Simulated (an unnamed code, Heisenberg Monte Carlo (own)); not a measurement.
# From J_ij to an ordering temperature, by hand: VF3

Task: from a short table of exchange couplings for VF3, derive the molecular field and what follows from it.

Method: PBEsol with U = 3.2 eV on V d; plane-wave spin-polarised DFT, collinear, default PAW files, exchange couplings from one run's states, in the unnamed code.

In doubt: couplings from runs with rigid moments are approximate, which bears on exchange couplings and what follows from them.

### Step 1. The starting structure

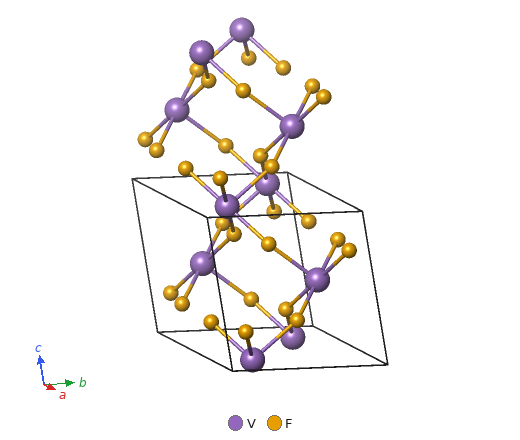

The starting structure, seen slightly off an axis (vanadium purple, fluorine orange). 1×1×2 cells are drawn. This picture shows the conventional cell, with its axes. Some periodic images of atoms are drawn too.

### Step 2. What the run gave

Contents of input.yaml:

```yaml
crystal:
  lattice:
    - [4.4941832186, -2.6006144882, 0.0]
    - [4.4941832186, 2.6006144882, 0.0]
    - [-3.0492786242, 0.0, 4.576726552]
  atoms:
    - { symbol: V, position: [0.0, 0.5, 0.5], spin: 1.6 }
    - { symbol: V, position: [0.5, 0.0, 0.0], spin: 1.6 }
    - { symbol: F, position: [0.639458, 0.741376, 0.239415] }
    - { symbol: F, position: [0.126274, 0.873726, 0.75] }
    - { symbol: F, position: [0.258624, 0.360542, 0.260585] }
    - { symbol: F, position: [0.360542, 0.258624, 0.760585] }
    - { symbol: F, position: [0.873726, 0.126274, 0.25] }
    - { symbol: F, position: [0.741376, 0.639458, 0.739415] }
magnetization:
  spin_polarized: true
kpoints:
  mp_grid: { grid: [6, 6, 6] }
  band_path:
    path:
      - [0.0, 0.0, 0.0]
      - [-0.3708724346, 0.3708724346, 0.0]
      - [-0.6291275654, -0.3708724346, 0.0]
      - [-0.5, -0.5, 0.0]
      - [0.0, 0.0, 0.0]
      - [-0.5, -0.5, 0.5]
      - [-0.7386639406, -0.2613360594, 0.5]
    npoints: 11
hamiltonian:
  xc: pbesol
  hubbard:
    sites: [{ species: V, l: d, u_eff: 3.2, starting_ns: occupation_matrices }]
    projectors: ortho-atomic
scf:
  occupations: { method: fermi_dirac, width: 0.1 }
  lower_state_search: "off"
output:
  write_bands: true
  eigenstates:
    nscf_kmesh: { grid: [6, 6, 6] }
    top_band: c68
    exchange_couplings: { magnetic: [{ species: V }] }
checkpoint:
  read: ground.run
```

On the command line:

```bash
> dft run input.yaml --threads 4 --pin off --max-ram 8192MiB --backend cpu --events-out ev --progress --plain --runs-dir out
```

Numbers of over 12 decimals in the logs are rounded to 6 here.

The program printed:

```text
[...]
k-point 0 ↑: bands = [... 30 lower, 0.9933, 1.0121, 2.2381, 2.2488, 3.6906, 3.7743, 5.2622, 6.1931, ... 6 higher]
  k-point 1 ↑: bands = [... 30 lower, 1.0123, 1.0137, 2.4681, 2.4809, 3.6682, 3.7429, 5.3409, 6.1339, ... 6 higher]
  k-point 2 ↑: bands = [... 30 lower, 0.9468, 0.9804, 2.8967, 2.9165, 3.5518, 3.6059, 5.5279, 5.9720, ... 6 higher]
  k-point 67 ↓: bands = [... 30 lower, 0.9868, 0.9868, 7.0282, 7.0282, 8.2010, 8.2010, 8.2090, 8.2090, ... 6 higher]
Occupation matrices written to <dir>
[key lines of the parts left out:]
SCF converged after 11 iterations
Magnetization: 4.0000 μB (36.0000 up, 32.0000 down)
Free energy (F): -10575.553647 eV
Fermi energy:    4.563177 eV
```

The job ended after 8.2 min (4 threads of Arm Neoverse V1, shared host; peak memory 1.6 GiB).

This run about the ferromagnetic state, at constrained moments, gave the couplings below. The convention is E = −Σ J_ij e_i·e_j over ordered pairs of unit vectors, so every pair counts twice and J > 0 favours parallel moments. The V atoms that carry the moments see the same couplings, so one of them stands for all; s is +1 for neighbours whose moment is parallel in this state and −1 for opposed ones.

```csv
distance (Å),neighbours z,s,J (meV)
3.75,2,+1,0.979
3.78,4,+1,0.821
```

Shells beyond 3.78 Å are left out: from this cut on the running sum stays, over the next shells, within 2.5 % of the sum out to 11.8 Å, so closeness to the program's value is partly built in; the exercise shows the formula.

### Step 3. The molecular field

Replace the neighbours of one spin by their thermal mean, ⟨e_j⟩ = s_j m ẑ. Since each pair enters the energy twice, the spin feels E = −h e_z with h = 2 J₀ m and J₀ = Σ z s J. A classical unit vector in this field has m = L(h/k_BT), and the Langevin function starts as L(x) ≈ x/3. A solution with m ≠ 0 first appears where 2 J₀/(3 k_BT) = 1.

| distance (Å) | z × s × J | term (meV) | running J₀ (meV) | 2 J₀/3k_B (K) |
| --- | --- | --- | --- | --- |
| 3.75 | 2 × (+1) × (0.979) | 1.96 | 1.96 | 15.1 |
| 3.78 | 4 × (+1) × (0.821) | 3.28 | 5.24 | 40.6 |

With k_B = 0.08617 meV/K: T = 2 × 5.242 / (3 × 0.08617) = 40.6 K. The program, summing all shells, gives 41.0 K.

### Step 4. A check against total energies

The energy of a collinear order is −Σ z s J a spin, with the signs s of that order. Summed by program over every pair out to 11.8 Å, against the free energies of self-consistent runs at a smearing of 0.1 eV (meV a magnetic atom, above «ferro ++»; q in fractions of the reciprocal vectors of the smallest cell):

| typed order | from the couplings | self-consistent | largest moment (μB) |
| --- | --- | --- | --- |
| antiferro q=(1/2,1/2,1/2) +−+− | 5.40 | 3.88 | 1.55 |
| antiferro q=(0,1/2,1/2) +−−+ | 7.15 | 4.90 | 1.55 |
| antiferro +− | 10.5 | 6.74 | 1.54 |

### Step 5. Summary of results

```yaml
j0_from_the_table: 5.24 meV
mean_field_temperature_by_hand: 40.6 K
mean_field_temperature_of_the_program: 41.0 K
```

What this shows: The table gives J₀ = 5.24 meV and a mean-field temperature of 40.6 K, 1.1 % from the program's value. Summed by distance, the neighbours at 3.78 Å support the order most, with 3.28 meV. The couplings miss the energies of the other orders by up to 56 %; leaving out the last 1 Å of pairs moves the sums by under 0.01 meV. Fluctuations lower the estimate: 27.5 K by Tyablikov, 28.4 K by Monte Carlo (own code), smoothed heat-capacity peak and 31.4 K by its susceptibility peak, against 41.0 K in mean field.

**Limits.** Couplings at another state differ pair by pair by 33 % of their summed size (both at constrained moments), so a Heisenberg model is only rough here. In sibling runs with other settings (the kind of rotation and doping; 1 of 3 at rigid moments) the mean-field temperature, where this order stays the lowest by its couplings, runs from 30.0 to 106 K. This exercise is set only for crystals whose listed pairs give the program's mean-field value within 4 %, so that agreement is no test of the method. Temperatures are for classical spins of fixed length. The cell is a computed entry of a database, at its computed volume; whether it is the phase that this substance takes at low temperature was not checked, so the results belong to this structure alone. The program's own search for lower states was off in the run that this rests on.

[Logs and program files are shortened in this print: banners, set-up blocks, solver, clock and traceback lines can be left out without a mark of their own.]

[Logs are printed without paths, hosts, clocks, repeated set-up lines and the standing remarks that a program may print on its own settings, such as how far it seeks lower states.]

[Hosts, paths, dates, database ids (printed as entryN), source tags and the programs' standing remarks are cut or masked in the printed files.]

[Where a cell is said to come from a database of computed structures, the database is the Materials Project.]
